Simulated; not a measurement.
**Ag2PdO2: the dielectric function from several functionals**

Aim: the dielectric function of Ag2PdO2 in the independent-particle picture, and how it depends on the functional and on the gap. Plan: optics with PBE on 8×8×8; optics with r2SCAN on 8×8×8.

Program: an electronic-structure code. Level of theory: plane waves, PAW; no local fields, no excitons. These are calculated values, not measurements.

4 further runs of the same task are left out: 4 that didn't finish.

## 1. The system as given

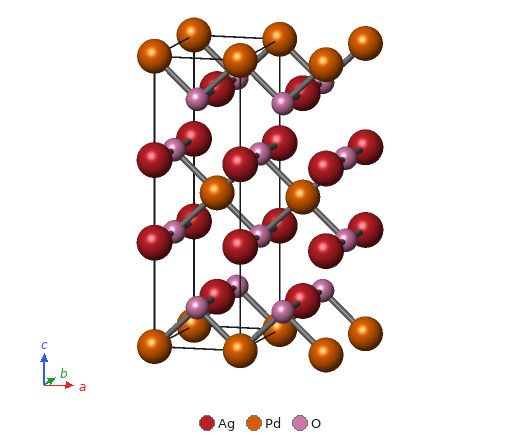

Start, viewed slightly off an axis; silver red, palladium orange, oxygen pink. 2×1×1 cells are drawn. Atoms on the faces are drawn again on the opposite ones. The cell drawn here is the conventional one.

Structure file:

```
Ag Pd O
1.0
    -1.49526    2.27277    4.91197
     1.49526   -2.27277    4.91197
     1.49526    2.27277   -4.91197
Ag Pd O
2 1 2
Direct
  0.35773 0.35773 0.00000
  0.64227 0.64227 0.00000
  0.00000 0.00000 0.00000
  0.85865 0.35865 0.50000
  0.14135 0.64135 0.50000
```

The cell was relaxed beforehand with r2SCAN+rVV10; those runs aren't shown.

## 2. Optics, PBE

Contents of input.yaml:

```yaml
crystal:
  lattice:
    - [-1.4952593301, 2.2727735091, 4.9119744079]
    - [1.4952593301, -2.2727735091, 4.9119744079]
    - [1.4952593301, 2.2727735091, -4.9119744079]
  atoms:
    - { symbol: Ag, position: [0.3577334056, 0.3577334056, 0.0] }
    - { symbol: Ag, position: [0.6422665944, 0.6422665944, 0.0] }
    - { symbol: Pd, position: [0.0, 0.0, 0.0] }
    - { symbol: O, position: [0.858650447, 0.358650447, 0.5] }
    - { symbol: O, position: [0.141349553, 0.641349553, 0.5] }
kpoints:
  mp_grid: { grid: [8, 8, 8] }
hamiltonian:
  xc: pbe
scf:
  occupations: { method: fermi_dirac, width: 0.02 }
output:
  optics:
    e_range: [0, 12]
    de: 0.05
    sigma: 0.1
    bands: { spectra_wanted_up_to: 12 }
```

On the command line:

```console
dft run input.yaml --threads 2 --pin off --max-ram 20275MiB --backend cpu --events-out ev --progress --plain --runs-dir out
```

What it wrote:

```text
basis.fft_grid_basis auto: the FFT boxes are laid along the combinations [[1, 0, 1], [0, 1, 1], [0, 0, 1]] of the cell's own vectors, 4.546, 2.991 and 5.615 Å long. The dense box has 32×20×40 points. Along the cell's own vectors, as sized, it would have 40×40×40, 2.50 times as many. Of the 8 symmetry operations that the crystal satisfies within crystal.symmetry.tolerance (time reversal apart; of a slab, those that keep its plane) the dense box along the cell's own vectors carries 8, and the one as laid loses 6 of those. basis.fft_grid_basis: typed keeps the cell's own vectors: state it where this run's energies or levels are differenced outside the engine with another run's, or held beside a run that keeps those vectors.
Engine: dft, x86_64-unknown-linux-gnu
Pseudopotentials: kind: paw
Pseudopotential: Ag, paw, valence charge 19, recommended cutoff 420 eV (normal), Ag.paw
Pseudopotential: Pd, paw, valence charge 18, recommended cutoff 420 eV (normal), Pd.paw
Pseudopotential: O, paw, valence charge 6, recommended cutoff 420 eV (normal), O.paw
Functional definition: PBE
  parameter kappa = 0.804
  parameter beta = 0.06672455060314922
  exchange = pbe_x(kappa = kappa, mu = beta*pi^2/3)
  correlation = pbe_c(beta = beta)
Crystal: 5 atoms, lattice volume = 66.771 Å³
Basis set: ecut = 420 eV, 1287 PW (Γ), FFT grids on a1+a3, a2+a3, a3
Bands: 41, of which v1, the nominal top of the filled ones, is band 34 counted from 1 (33 counted from 0)
Symmetry: 8 space group operations
Space group: Immm (ITA 71), of the structure as read, at distance tolerance 4.1e-5 Å
k-points: 95 of 512
Non-local potential: Ag, projectors of the file, l = 0: 3, l = 1: 2, l = 2: 2, l = 3: 1
Non-local potential: Pd, projectors of the file, l = 0: 2, l = 1: 2, l = 2: 2, l = 3: 1
Non-local potential: O, projectors of the file, l = 0: 2, l = 1: 2, l = 2: 1
PAW form: soft (Blöchl's): semilocal exchange-correlation on the pseudo side does not see the compensation charge
PAW one-centre angular grid: Ag, 590 points (default); XC on 64 Gauss nodes
PAW one-centre angular grid: Pd, 590 points (default); XC on 64 Gauss nodes
PAW one-centre angular grid: O, 110 points (default); XC on 64 Gauss nodes
Initial density: superposition of atomic densities (neutral atoms: chi_scale 0, normalization atom), corrected by the library's trained network
Initial wavefunctions: pseudopotential atomic-orbital guess
Functional: x = pbe(κ = 0.804, μ = 0.2195149727645171), c = pbe(β = 0.06672455060314922)
SCF iter   1: F=—  HF=-23284.758821 eV  |F-HF|=—  |Δ(HF+E_count)|=         —  Δρ=8.50e-3  dr2=3.89e-2  ethr=1.77e-3  ⟨swp⟩=5.9  Hψ=13605  notcnv=0
preconditioner: auto → Kerker (q_TF=auto, 2.737 Å⁻¹)  [metal: Δε(μ)=0.043 eV  Ē_g=10.535 eV  σ=0.020 eV  W_gap=0.45  n_scr=20 (ndim 8)  ℏωp=30.1 eV  f_vac=0.000  D(μ)=0.28/eV (n_scr^D=0)]
SCF iter   2: F=—  HF=-23284.756484 eV  |F-HF|=—  |Δ(HF+E_count)|=   2.34e-3  Δρ=4.10e-3  dr2=1.09e-2  ethr=5.71e-5  ⟨swp⟩=2.1  Hψ=5592  notcnv=0  defer=199
SCF iter   3: F=—  HF=-23284.754608 eV  |F-HF|=—  |Δ(HF+E_count)|=   1.88e-3  Δρ=7.34e-4  dr2=1.05e-3  ethr=1.61e-5  ⟨swp⟩=2.1  Hψ=4313  notcnv=0  defer=208
SCF iter   4: F=—  HF=-23284.754414 eV  |F-HF|=—  |Δ(HF+E_count)|=   1.94e-4  Δρ=3.10e-4  dr2=1.16e-4  ethr=1.54e-6  ⟨swp⟩=2.1  Hψ=4788  notcnv=0  defer=208
SCF iter   5: F=—  HF=-23284.754387 eV  |F-HF|=—  |Δ(HF+E_count)|=   2.67e-5  Δρ=8.09e-5  dr2=6.30e-6  ethr=1.70e-7  ⟨swp⟩=2.1  Hψ=5504  notcnv=0  defer=208
SCF iter   6: F=—  HF=-23284.754394 eV  |F-HF|=—  |Δ(HF+E_count)|=   6.17e-6  Δρ=3.30e-5  dr2=8.01e-7  ethr=9.26e-9  ⟨swp⟩=2.0  Hψ=5583  notcnv=0  defer=208
SCF iter   7: F=—  HF=-23284.754394 eV  |F-HF|=—  |Δ(HF+E_count)|=   1.01e-8  Δρ=8.89e-6  dr2=6.89e-8  ethr=1.18e-9  ⟨swp⟩=2.1  Hψ=5515  notcnv=0  defer=208
SCF iter   8: F=—  HF=-23284.754394 eV  |F-HF|=—  |Δ(HF+E_count)|=   1.01e-8  Δρ=2.52e-6  dr2=6.61e-9  ethr=1.01e-10  ⟨swp⟩=2.0  Hψ=5553  notcnv=0  defer=208
SCF iter   9: F=—  HF=-23284.754394 eV  |F-HF|=—  |Δ(HF+E_count)|=  4.40e-10  Δρ=7.47e-7  dr2=6.91e-10  ethr=9.72e-12  ⟨swp⟩=2.0  Hψ=5456  notcnv=0  defer=208
SCF iter  10: F=—  HF=-23284.754394 eV  |F-HF|=—  |Δ(HF+E_count)|=  4.73e-11  Δρ=2.01e-7  dr2=5.09e-11  ethr=1.02e-12  ⟨swp⟩=2.1  Hψ=5164  notcnv=0  defer=208
SCF iter  11: F=-23284.754394 eV  HF=-23284.754394 eV  |F-HF|=3.64e-12  |Δ(HF+E_count)|=  3.64e-12  Δρ=8.62e-8  dr2=5.41e-12  ethr=1.00e-12  ⟨swp⟩=7.1  Hψ=10837  notcnv=0
SCF 1 converged in 11 iterations: F = -23284.754394 eV  dr2 = 5.41e-12
NSCF: frozen V_eff on 95 k-points
Optics k sum: 0 of 95 k-points
[...]
WARN: output.optics: on 6 of the rows wanted, those up to 12.000 eV, the energy-loss function is not bounded in the bands left out, and is left empty along some axis. In full: what the bands over the 57 summed would add to eps1, eps2 and the energy-loss function is held between a lower and an upper bound (8 Lanczos steps). eps1, eps2 and their loss function (loss_summed_bands) are given on every row as the summed bands alone make them. Along an axis, on a row where the two bounds hold the loss function to about 1 % of the greater of itself and 0.5 % of |1/eps|, its cell (loss_completed) is given, with the completed eps1 and eps2 that it is formed of (a cell that is left empty reads nan in the table and null in the record). The two bounds hold it so along every axis on 234 of the 240 rows up to 12.000 eV; on the other 6, the lowest at 0.050 eV, those cells are left empty along some axis; the steps ended with no row wanted left that a further step could bound, as where the summed bands' own error is too great, or, of a sum inside the cells of its k-points, where these part, or are assumed to part, too far in what the bands left out add (a denser output.optics.nscf_kmesh narrows that). The run works to bound the rows up to 12.000 eV and no higher ones: a peak of the loss function over that energy may be left empty with no warning. To have the run work for it, set output.optics.bands.spectra_wanted_up_to to a higher energy. perfect_screening_sum, loss_f_sum_n_eff and, beside carriers, perfect_screening_limit are those of loss_summed_bands: over the bounded function the two sums would run over rows that are not all bounded, and lack what the bands left out lay past the top of the energy grid. Bounded is said of the bands left out alone, which are those that the basis at basis.ecutwfc holds: it says nothing of that cutoff, of the k-point mesh, of what the sum inside its cells errs by (eps2_relative_error), of the factors of all_electron_strengths, nor of how far the SCF is converged. The bands left out are taken at the k-points, and what their mean over the points' cells stands off that by is in neither bound: the run's estimate of it, which the test of a row counts in, is 0.08 % of |eps| at the most among the values given; where the mean stood off by over 0.5 % the points' spread read 0.1 to 3 times that
SCF converged after 11 iterations
Free energy (F): -23284.754394 eV
Harris-Foulkes:  -23284.754394 eV  (|F-HF|=3.64e-12)
Internal energy: -23284.753867 eV  (E = F + TS)
E sigma→0 (E₀):  -23284.754130 eV
Entropy (-TS):   -0.000527 eV (-0.105 meV/atom)
Fermi energy:    14.508374 eV
--- Per-component energies (eV) ---
  E_band       = -719.404175
  E_kinetic    = 1915.133663
  E_local      = -7334.051210  (includes V_loc(G=0)·N_el)
  E_nonlocal   = 479.414831
  E_hartree    = 3156.123458
  E_xc         = -682.581351
  E_vxc        = -865.229314  (∫ρ·V_xc dr)
  E_paw        = -11872.607857  (= ΣΔE_a)
  E_vpaw       = -1226.924668  (= ΣTr[D̂ρ^β])
  E_aug_tail   = 0.005613  (compensation charges beyond the density's cutoff)
  E_ewald      = -8946.191014
  E_smearing   = -0.000527  (= −TS)
  E_closure    = 0.000000  (closes the sum)
  Σ components = -23284.754394   (vs F -23284.754394, Δ=0.00e0)
--- Band table (eV; the first three rows and the last of 95) ---
  k-point 0: bands = ["-76.4217", "-76.4163", "-70.3595", "-39.9636", "-39.9309", "-39.9280", "-39.9175", "-39.9163", "-39.8938", "-36.2752", "-36.2434", "-35.6954", "-4.6325", "-3.7976", "7.4902", "8.3886", "9.0422", "9.7037", "9.7274", "9.9800", "10.2851", "10.9267", "10.9335", "11.0808", "11.1469", "11.4079", "11.6482", "11.6847", "11.6927", "12.1305", "12.3685", "12.4887", "12.6814", "13.6990", "14.5094", "16.2793", "18.4803", "20.7582", "21.2148", "23.5763", "24.5498"]
  k-point 1: bands = ["-76.4211", "-76.4158", "-70.3586", "-39.9625", "-39.9395", "-39.9362", "-39.9164", "-39.9161", "-39.8934", "-36.2904", "-36.2411", "-35.6943", "-4.5125", "-3.8224", "7.6905", "8.3476", "8.9041", "9.3214", "9.7751", "10.0862", "10.3698", "10.4718", "10.8363", "10.9337", "11.0970", "11.3161", "11.5809", "11.6506", "11.8377", "12.3986", "12.5866", "12.8086", "12.9851", "13.6645", "15.0993", "15.9953", "18.7911", "19.9637", "22.0803", "23.1350", "24.8394"]
  k-point 2: bands = ["-76.4198", "-76.4147", "-70.3563", "-39.9612", "-39.9588", "-39.9559", "-39.9156", "-39.9137", "-39.8927", "-36.3270", "-36.2356", "-35.6916", "-4.2122", "-3.8833", "8.0823", "8.2766", "8.7189", "8.7859", "8.9653", "9.9828", "10.3565", "10.5439", "10.7452", "11.0156", "11.2701", "11.3485", "11.5764", "11.6123", "12.1526", "12.5892", "12.7572", "13.3004", "13.6034", "13.6253", "15.7662", "16.0068", "19.5749", "20.1332", "22.3584", "23.1639", "23.3246"]
  k-point 94: bands = ["-76.4210", "-76.4170", "-70.3595", "-39.9576", "-39.9333", "-39.9256", "-39.9236", "-39.9103", "-39.8997", "-36.2752", "-36.2434", "-35.6954", "-4.4643", "-3.9849", "7.7767", "8.4190", "9.4476", "9.5992", "9.6314", "9.7342", "10.3063", "10.3426", "10.8223", "10.8954", "11.2467", "11.4705", "11.5395", "11.8167", "11.9237", "11.9553", "11.9607", "12.6307", "12.7247", "13.6778", "16.1907", "16.3319", "16.4031", "20.8287", "21.4910", "25.5092", "26.1048"]
```

It took 2.1 min on 2 threads of AMD EPYC 7R13 (Zen 3), shared host; peak memory 2.3 GiB.

From the head of optics.tsv:

```
# eps2_relative_error = 0.0008
# drude_weight_relative_error = 0.1290
# drude_damping_ev = 0e0
# drude_plasma_energy_squared_ev2(xx yy zz xy xz yz) = 0.199995 0.083688 0.056101 0.000000 -0.000000 0.000000
# drude_plasma_energy_ev(xx yy zz) = 0.447209 0.289288 0.236857
# f_sum_n_eff(xx yy zz) = 25.634984 24.528273 25.452811 of n_electrons = 68.000000
# n_bands = 57
# n_bands_set_by = photon_energy
# valid_up_to_ev = 23.144503
```

The dielectric function from optics.tsv, one row in 6 (narrow peaks fall between the rows):

```
E (eV)  ε₂ xx  ε₂ yy  ε₂ zz  ε₁ xx  ε₁ yy  ε₁ zz
  0.10   0.00   0.00   0.00  -6.48   2.94   8.06
  0.40   0.01   0.00   0.04  12.62  11.01  13.63
  0.70   0.01   0.01   0.00  14.61  11.95  15.12
  1.00   2.05   0.24   0.25  18.53  13.30  18.37
  1.30   6.34   2.22   8.54  16.85  15.67  26.72
  1.60   8.80   4.96  20.05  16.27  15.08  10.31
  1.90  10.46   6.12  10.54  11.35  14.13   6.03
  2.20  10.65   8.05  10.13  13.16  14.85   6.67
  2.50  15.48  10.25   9.31  11.04  16.24   6.01
  2.80  13.34  25.91   8.00   6.34  16.33   4.09
  3.10  13.87  23.54   8.10   5.06  -4.94   7.90
  3.40  12.83   9.91  10.82   1.87  -5.92   4.81
  3.70   9.00   5.79   9.47  -1.64  -3.01   2.60
  4.00   7.26   5.25  11.39   0.90  -0.88   1.41
  4.30   6.45   5.10   8.11   0.87  -0.58  -3.16
  4.60   6.47   3.84   3.90   1.76  -0.58  -0.69
  4.90   7.56   3.45   4.03   1.79   0.79   1.50
  5.20   6.90   3.69   5.05  -0.83   0.94   1.83
  5.50   4.76   4.00   5.75   0.23   1.10   1.42
  5.80   6.42   3.90   5.40   0.06   0.85   0.20
  6.10   4.30   3.27   3.94  -1.04   0.63   0.18
  6.40   3.59   2.85   3.80   0.27   0.92   0.93
  6.70   4.51   2.95   4.37   0.45   1.38   0.51
  7.00   3.91   3.06   3.76   0.63   1.54   0.22
  7.30   4.25   3.48   3.38   0.32   1.48   0.36
  7.60   4.52   3.47   2.97   0.14   1.09   0.60
  7.90   3.44   3.09   3.20  -1.73   0.98   0.80
  8.20   2.48   3.22   3.40  -0.59   1.10   0.55
  8.50   2.14   3.29   3.07   0.01   0.91   0.09
  8.80   2.65   3.27   2.55   0.60   0.38   0.06
  9.10   2.78   2.83   2.16   0.11   0.37   0.39
  9.40   2.85   2.72   2.11  -0.05   0.35   0.80
  9.70   2.34   2.38   2.31  -0.72   0.24   1.13
 10.00   1.70   2.31   2.76  -0.21   0.28   0.85
 10.30   1.58   1.93   2.65   0.10   0.38   0.73
 10.60   1.44   1.98   2.81   0.33   0.68   0.35
 10.90   1.37   1.94   2.32   0.52   0.58   0.11
 11.20   1.38   1.84   2.06   0.78   0.64   0.16
 11.50   1.49   1.91   1.69   0.99   0.79   0.14
 11.80   1.72   2.03   1.52   1.05   0.65   0.51
```

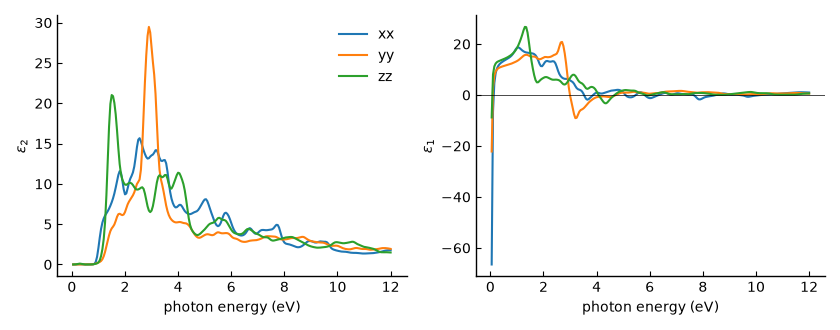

ε₂ and ε₁ against photon energy, from the bands summed.

Tallest peaks of ε₂ (mean of the periodic axes): 11.3 at 1.60 eV, 16.4 at 2.90 eV, 8.0 at 4.05 eV.

[end of part 1 of 2]
